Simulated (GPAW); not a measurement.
# Band structure of Se

Selenium (Se) (space group P3₁21, No. 152); a = 4.366 Å and c = 4.954 Å. The bands below were computed with PBE in GPAW (a plane-wave cutoff of 450 eV). Dots are the computed points. Zero is the top of the valence band.

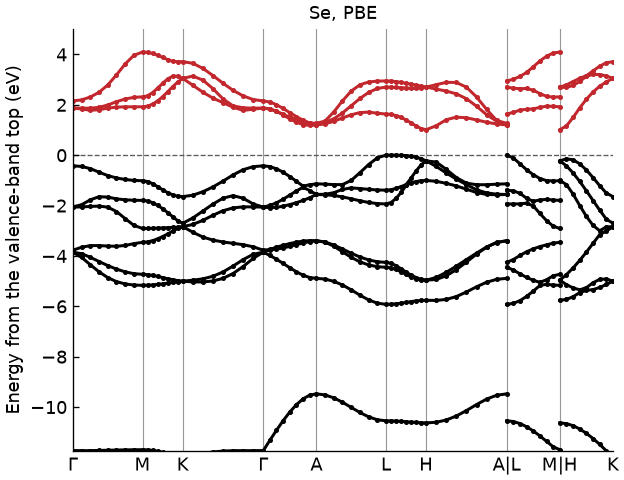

Along this path the valence-band top lies at L and the conduction-band bottom at H. That makes an indirect gap of 1.01 eV. Vertical transitions start at 1.20 eV, between H and L (about 13 % of the way from H). The uppermost set of filled bands, six in number, spans 5.9 eV on these lines. PBE as a rule gives too small a gap, so the measured one is probably larger. The run leaves out spin–orbit coupling, which splits some of these bands by up to a few tenths of an eV.

Wall times in the study that this comes from, which may hold more runs than are used here (GPAW, PBE, Se, 3 atoms, cutoff 450 eV), all on 4 MPI ranks of Arm Neoverse V1, shared host:

| run | k-mesh | wall time |
| --- | --- | --- |
| SCF | 6×6×6 | 11 s |
| bands | – | 12 s |

Each time is that of one step. Some steps read the files of earlier runs, which need not all be listed here.
